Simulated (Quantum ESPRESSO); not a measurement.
**CaRhO3: parallel and opposed starts**

Aim: find out which collinear order of CaRhO3 costs least.

Program: Quantum ESPRESSO 7.5. Level of theory: PBE with U = 2 eV on Rh d (ortho-atomic projectors); plane waves with GBRV 1.5 PBE potentials, no spin-orbit coupling. Results are calculated unless marked as measured.

### 1. Set-up

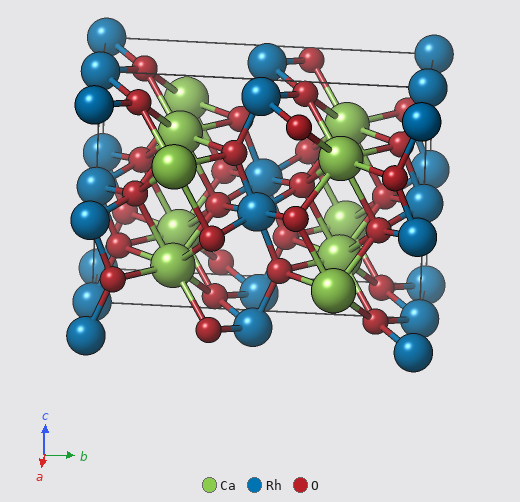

The cell as given, slightly off an axis (calcium green, rhodium blue, oxygen red). 2×1×1 cells are drawn. This picture shows the conventional cell, with its axes. Some periodic images of atoms are drawn too.

Structure file:

```cif
data_structure
_symmetry_space_group_name_H-M 'P 1'
_symmetry_Int_Tables_number 1
_cell_length_a 5.1422
_cell_length_b 5.1422
_cell_length_c 7.2976
_cell_angle_alpha 90.000
_cell_angle_beta 90.000
_cell_angle_gamma 144.760
_cell_volume 111.34
loop_
_atom_site_label
_atom_site_type_symbol
_atom_site_fract_x
_atom_site_fract_y
_atom_site_fract_z
_atom_site_occupancy
Ca1 Ca 0.74984 0.25016 0.25000 1
Ca2 Ca 0.25016 0.74984 0.75000 1
Rh3 Rh 0.00000 0.00000 0.50000 1
Rh4 Rh 0.00000 0.00000 0.00000 1
O5 O 0.07551 0.92449 0.25000 1
O6 O 0.92449 0.07551 0.75000 1
O7 O 0.37341 0.62659 0.44780 1
O8 O 0.62659 0.37341 0.55220 1
O9 O 0.37341 0.62659 0.05220 1
O10 O 0.62659 0.37341 0.94780 1
```

The cell comes from Materials Project 2023-11-01, a database of computed structures, and need not be the stable phase.

### 2. Run 1 (ferro ++)

The signs are those of the starting moments on the seeded atoms, the atoms that are given a moment.

Input file pw.in:

```
&CONTROL
  calculation = 'scf'
  prefix = 'pwscf'
  outdir = './tmp'
  pseudo_dir = './pseudo'
  disk_io = 'nowf'
/
&SYSTEM
  ibrav = 0
  celldm(1) = 8
  nat = 10
  ntyp = 3
  ecutwfc = 40
  ecutrho = 280
  nbnd = 58
  occupations = 'smearing'
  smearing = 'fd'
  degauss = 0.00367493
  nspin = 2
  starting_magnetization(1) = 0
  starting_magnetization(2) = 0.0667
  starting_magnetization(3) = 0
/
&ELECTRONS
  conv_thr = 2d-08
  electron_maxstep = 150
  mixing_beta = 0.3
/
ATOMIC_SPECIES
Ca     40.0780 ca_pbe_v1.uspp.F.UPF
Rh    102.9055 rh_pbe_v1.4.uspp.F.UPF
O      15.9990 o_pbe_v1.2.uspp.F.UPF
CELL_PARAMETERS alat
   0.3676865892533   -1.1576842395426    0.0000000000000
   0.3676865892533    1.1576842395426    0.0000000000000
   0.0000000000000    0.0000000000000    1.7238048827838
ATOMIC_POSITIONS crystal
Ca      0.7498370300    0.2501629700    0.2500000000
Ca      0.2501629700    0.7498370300    0.7500000000
Rh      0.0000000000    0.0000000000    0.5000000000
Rh      0.0000000000    0.0000000000    0.0000000000
O       0.0755089500    0.9244910500    0.2500000000
O       0.9244910500    0.0755089500    0.7500000000
O       0.3734113300    0.6265886700    0.4478044100
O       0.6265886700    0.3734113300    0.5521955900
O       0.3734113300    0.6265886700    0.0521955900
O       0.6265886700    0.3734113300    0.9478044100
K_POINTS automatic
8 8 4 0 0 0
HUBBARD {ortho-atomic}
U Rh-4d 2.0000
```

Launch:

```console
$ OMP_NUM_THREADS=1 mpirun -n 4 pw.x -nk 4 -in pw.in > pw.out
```

The program printed:

```text
Program PWSCF v.7.5 starts

     Message from routine setup:
     using ibrav=0 with symmetry is DISCOURAGED, use correct ibrav instead

     K-points division:     npool     =       4
     Subspace diagonalization in iterative solution of the eigenvalue problem:

     G-vector sticks info
     --------------------
     sticks:   dense  smooth     PW     G-vecs:    dense   smooth      PW
     Sum        1211     691    235                59387    25645    5151

     Using Slab Decomposition

     bravais-lattice index     =            0
     lattice parameter (alat)  =       8.0000  a.u.
     unit-cell volume          =     751.3737 (a.u.)^3
     number of atoms/cell      =           10
     number of atomic types    =            3
     number of electrons       =        86.00
     number of Kohn-Sham states=           58
     kinetic-energy cutoff     =      40.0000  Ry
     charge density cutoff     =     280.0000  Ry
     scf convergence threshold =      2.0E-08
     mixing beta               =       0.3000
     number of iterations used =            8  plain     mixing
     Exchange-correlation= SLA  PW   PBE  PBE
                           (   1   4   3   4   0   0   0)
     Hubbard projectors: ortho-atomic
     Hubbard parameters of DFT+U (Dudarev formulation) in eV:
     U(Rh-4d) =  2.0000

     Internal variables: lda_plus_u =T, lda_plus_u_kind = 0

     Internal variables: orbital_resolved =F, hub_pot_fix =F, apply_U = F

     celldm(1)=   8.000000  celldm(2)=   0.000000  celldm(3)=   0.000000
     celldm(4)=   0.000000  celldm(5)=   0.000000  celldm(6)=   0.000000

     crystal axes: (cart. coord. in units of alat)
               a(1) = (   0.367687  -1.157684   0.000000 )
               a(2) = (   0.367687   1.157684   0.000000 )
               a(3) = (   0.000000   0.000000   1.723805 )

     reciprocal axes: (cart. coord. in units 2 pi/alat)
               b(1) = (  1.359854 -0.431897  0.000000 )
               b(2) = (  1.359854  0.431897 -0.000000 )
               b(3) = ( -0.000000  0.000000  0.580112 )

     PseudoPot. # 1 for Ca read from file:
     ca_pbe_v1.uspp.F.UPF
     Pseudo is Ultrasoft + core correction, Zval = 10.0
     Generated by new atomic code, or converted to UPF format
     Using radial grid of  845 points,  6 beta functions with:
                l(1) =   0
                l(2) =   0
                l(3) =   1
                l(4) =   1
                l(5) =   2
                l(6) =   2
     Q(r) pseudized with  8 coefficients,  rinner =    1.500   1.500   1.500
                                                       1.500   1.500

     PseudoPot. # 2 for Rh read from file:
     rh_pbe_v1.4.uspp.F.UPF
     Pseudo is Ultrasoft + core correction, Zval = 15.0
     Generated by new atomic code, or converted to UPF format
     Using radial grid of  969 points,  7 beta functions with:
                l(1) =   0
                l(2) =   0
                l(3) =   1
                l(4) =   1
                l(5) =   2
                l(6) =   2
                l(7) =   2
     Q(r) pseudized with  8 coefficients,  rinner =    1.200   1.200   1.200
                                                       1.200   1.200

     PseudoPot. # 3 for O  read from file:
     o_pbe_v1.2.uspp.F.UPF
     Pseudo is Ultrasoft + core correction, Zval =  6.0
     Generated by new atomic code, or converted to UPF format
     Using radial grid of  737 points,  5 beta functions with:
                l(1) =   0
                l(2) =   0
                l(3) =   1
                l(4) =   1
                l(5) =   2
     Q(r) pseudized with  8 coefficients,  rinner =    0.900   0.900   0.900
                                                       0.900   0.900

     atomic species   valence    mass     pseudopotential
     Ca               10.00    40.07800     Ca( 1.00)
     Rh               15.00   102.90550     Rh( 1.00)
     O                 6.00    15.99900     O ( 1.00)

     Starting magnetic structure
     atomic species   magnetization
     Ca              0.000
     Rh              0.067
     O               0.000

      8 Sym. Ops., with inversion, found ( 4 have fractional translation)

   Cartesian axes

     site n.     atom                  positions (alat units)
         1        Ca     tau(   1) = (   0.3676866  -0.5784648   0.4309512  )
         2        Ca     tau(   2) = (   0.3676866   0.5784648   1.2928537  )
         3        Rh     tau(   3) = (   0.0000000   0.0000000   0.8619024  )
         4        Rh     tau(   4) = (   0.0000000   0.0000000   0.0000000  )
         5        O      tau(   5) = (   0.3676866   0.9828532   0.4309512  )
         6        O      tau(   6) = (   0.3676866  -0.9828532   1.2928537  )
         7        O      tau(   7) = (   0.3676866   0.2930994   0.7719274  )
         8        O      tau(   8) = (   0.3676866  -0.2930994   0.9518775  )
         9        O      tau(   9) = (   0.3676866   0.2930994   0.0899750  )
        10        O      tau(  10) = (   0.3676866  -0.2930994   1.6338299  )

     number of k points=    63  Fermi-Dirac smearing, width (Ry)=  0.0037
                       cart. coord. in units 2pi/alat
        k(    1) = (   0.0000000   0.0000000   0.0000000), wk =   0.0039062
        k(    2) = (   0.0000000   0.0000000   0.1450280), wk =   0.0078125
        k(    3) = (   0.0000000   0.0000000  -0.2900560), wk =   0.0039062
        k(    4) = (   0.1699817   0.0539871   0.0000000), wk =   0.0156250
        k(    5) = (   0.1699817   0.0539871   0.1450280), wk =   0.0312500
        [... 58 further k-points ...]

     Dense  grid:    59387 G-vectors     FFT dimensions: (  54,  54,  80)

     Smooth grid:    25645 G-vectors     FFT dimensions: (  40,  40,  60)

     Check: negative core charge=   -0.000002
     Generating pointlists ...
     new r_m :   0.2252 (alat units)  1.8018 (a.u.) for type    1
     new r_m :   0.1918 (alat units)  1.5347 (a.u.) for type    2
     new r_m :   0.1918 (alat units)  1.5347 (a.u.) for type    3

     Initial potential from superposition of free atoms

     starting charge      84.9889, renormalised to      86.0000

     negative rho (up, down):  6.023E-02 5.262E-02

     STARTING HUBBARD OCCUPATIONS:

     =================== HUBBARD OCCUPATIONS ===================
     ------------------------ ATOM    3 ------------------------
     Tr[ns(  3)] (up, down, total) =   5.00000  2.50000  7.50000
     Atomic magnetic moment for atom   3 =   2.50000
     [... lines left out ...]
     ------------------------ ATOM    4 ------------------------
     Tr[ns(  4)] (up, down, total) =   5.00000  2.50000  7.50000
     Atomic magnetic moment for atom   4 =   2.50000
     [... lines left out ...]
     Number of occupied Hubbard levels =   15.0000

     Atomic wfc used for Hubbard projectors are orthogonalized

     Starting wfcs are   68 randomized atomic wfcs

     Self-consistent Calculation

     iteration #  1     ecut=    40.00 Ry     beta= 0.30
     Davidson diagonalization with overlap
     ethr =  1.00E-02,  avg # of iterations =  2.0

     =================== HUBBARD OCCUPATIONS ===================
     ------------------------ ATOM    3 ------------------------
     Tr[ns(  3)] (up, down, total) =   3.53926  2.53022  6.06949
     Atomic magnetic moment for atom   3 =   1.00904
     [... lines left out ...]
     ------------------------ ATOM    4 ------------------------
     Tr[ns(  4)] (up, down, total) =   3.53926  2.53022  6.06949
     Atomic magnetic moment for atom   4 =   1.00904
     [... lines left out ...]
     Number of occupied Hubbard levels =   12.1390

     negative rho (up, down):  6.053E-02 5.747E-02

     total energy              =    -685.13957763 Ry
     estimated scf accuracy    <       4.32986131 Ry

     total magnetization       =     2.00 Bohr mag/cell
     absolute magnetization    =     2.26 Bohr mag/cell

     iteration #  2     ecut=    40.00 Ry     beta= 0.30
     Davidson diagonalization with overlap
     ethr =  5.03E-03,  avg # of iterations =  2.0

     negative rho (up, down):  6.011E-02 5.837E-02

     total energy              =    -686.03109478 Ry
     estimated scf accuracy    <       0.94429141 Ry

     total magnetization       =     1.63 Bohr mag/cell
     absolute magnetization    =     1.70 Bohr mag/cell

     iteration #  3     ecut=    40.00 Ry     beta= 0.30
     Davidson diagonalization with overlap
     ethr =  1.10E-03,  avg # of iterations =  2.0

     negative rho (up, down):  5.999E-02 6.032E-02

     total energy              =    -686.17696293 Ry
     estimated scf accuracy    <       0.09672974 Ry

     total magnetization       =     1.95 Bohr mag/cell
     absolute magnetization    =     2.02 Bohr mag/cell

     [... further iterations left out ...]

     iteration # 12     ecut=    40.00 Ry     beta= 0.30
     Davidson diagonalization with overlap
     ethr =  2.68E-09,  avg # of iterations =  1.7

     negative rho (up, down):  5.948E-02 6.410E-02

     total energy              =    -686.20023342 Ry
     estimated scf accuracy    <       0.00000036 Ry

     total magnetization       =     2.00 Bohr mag/cell
     absolute magnetization    =     2.06 Bohr mag/cell

     iteration # 13     ecut=    40.00 Ry     beta= 0.30
     Davidson diagonalization with overlap
     ethr =  4.20E-10,  avg # of iterations =  2.3

     negative rho (up, down):  5.948E-02 6.410E-02

     total energy              =    -686.20023374 Ry
     estimated scf accuracy    <       0.00000021 Ry

     total magnetization       =     2.00 Bohr mag/cell
     absolute magnetization    =     2.06 Bohr mag/cell

     iteration # 14     ecut=    40.00 Ry     beta= 0.30
     Davidson diagonalization with overlap
     ethr =  2.43E-10,  avg # of iterations =  2.0

     negative rho (up, down):  5.947E-02 6.410E-02

     total energy              =    -686.20023387 Ry
     estimated scf accuracy    <       0.00000004 Ry

     total magnetization       =     2.00 Bohr mag/cell
     absolute magnetization    =     2.06 Bohr mag/cell

     iteration # 15     ecut=    40.00 Ry     beta= 0.30
     Davidson diagonalization with overlap
     ethr =  4.17E-11,  avg # of iterations =  2.1

     negative rho (up, down):  5.947E-02 6.410E-02

     Magnetic moment per site  (integrated on atomic sphere of radius R)
     atom   1 (R=0.225)  charge=  7.5751  magn=  0.0048
     atom   2 (R=0.225)  charge=  7.5751  magn=  0.0048
     atom   3 (R=0.192)  charge= 10.5124  magn=  0.4430
     atom   4 (R=0.192)  charge= 10.5124  magn=  0.4430
     atom   5 (R=0.192)  charge=  5.4240  magn=  0.1768
     atom   6 (R=0.192)  charge=  5.4240  magn=  0.1768
     atom   7 (R=0.192)  charge=  5.3808  magn=  0.1115
     atom   8 (R=0.192)  charge=  5.3808  magn=  0.1115
     atom   9 (R=0.192)  charge=  5.3808  magn=  0.1115
     atom  10 (R=0.192)  charge=  5.3808  magn=  0.1115

     End of self-consistent calculation

     =================== HUBBARD OCCUPATIONS ===================
     ------------------------ ATOM    3 ------------------------
     Tr[ns(  3)] (up, down, total) =   3.92057  3.39817  7.31874
     Atomic magnetic moment for atom   3 =   0.52241
     [... lines left out ...]
     ------------------------ ATOM    4 ------------------------
     Tr[ns(  4)] (up, down, total) =   3.92057  3.39817  7.31874
     Atomic magnetic moment for atom   4 =   0.52241
     [... lines left out ...]
     Number of occupied Hubbard levels =   14.6375

     Number of k-points >= 100: set verbosity='high' to print the bands.

     the Fermi energy is    11.2472 ev

!    total energy              =    -686.20023391 Ry
     estimated scf accuracy    <          4.4E-09 Ry
     smearing contrib. (-TS)   =      -0.00217131 Ry
     internal energy E=F+TS    =    -686.19806260 Ry

     The total energy is F=E-TS. E is the sum of the following terms:
     one-electron contribution =    -182.75429819 Ry
     hartree contribution      =     146.44930185 Ry
     xc contribution           =    -127.64626126 Ry
     ewald contribution        =    -522.45346145 Ry
     Hubbard energy            =       0.20665645 Ry

     total magnetization       =     2.00 Bohr mag/cell
     absolute magnetization    =     2.06 Bohr mag/cell

     convergence has been achieved in  15 iterations

=------------------------------------------------------------------------------=
   JOB DONE.
=------------------------------------------------------------------------------=
```

It took 1.7 min on 4 MPI ranks of AMD EPYC 9R45, shared host; peak memory 1.1 GiB; 6.7 min of CPU time.

Spin moment in the atom's sphere by atom:

| atom | spin moment in the atom's sphere (μB) |
| --- | --- |
| Ca1 | 0.005 |
| Ca2 | 0.005 |
| Rh3 | 0.443 |
| Rh4 | 0.443 |
| O5 | 0.177 |
| O6 | 0.177 |
| O7 | 0.112 |
| O8 | 0.112 |
| O9 | 0.112 |
| O10 | 0.112 |

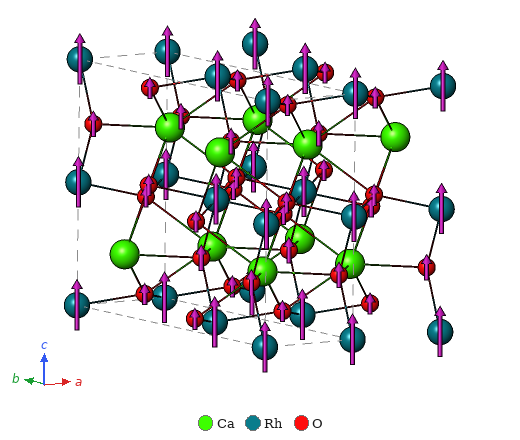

Spin moment in the atom's sphere as arrows, the longest 0.443 μB. Up and down stand for the sign. Arrows give size and sign along the axis of quantisation, drawn up and down the page. Each arrow also spans its atom, so small moments look longer than they are. 2×1×1 conventional cells are drawn. Some periodic images of atoms are drawn too.

Read from the output:

```yaml
smearing_term_ts: 0.02954 eV
magnetization: 1.999 μB
absolute_magnetization: 2.055 μB
final_state: ferromagnetic
```

[end of part 1 of 3]

[Logs and program files are shortened in this print: banners, set-up blocks, solver, clock and traceback lines can be left out without a mark of their own.]

[Logs are printed without paths, hosts, clocks, repeated set-up lines and the standing remarks that a program may print on its own settings, such as how far it seeks lower states.]

[Hosts, paths, dates, database ids (printed as entryN), source tags and the programs' standing remarks are cut or masked in the printed files.]

[Where a cell is said to come from a database of computed structures, the database is the Materials Project.]
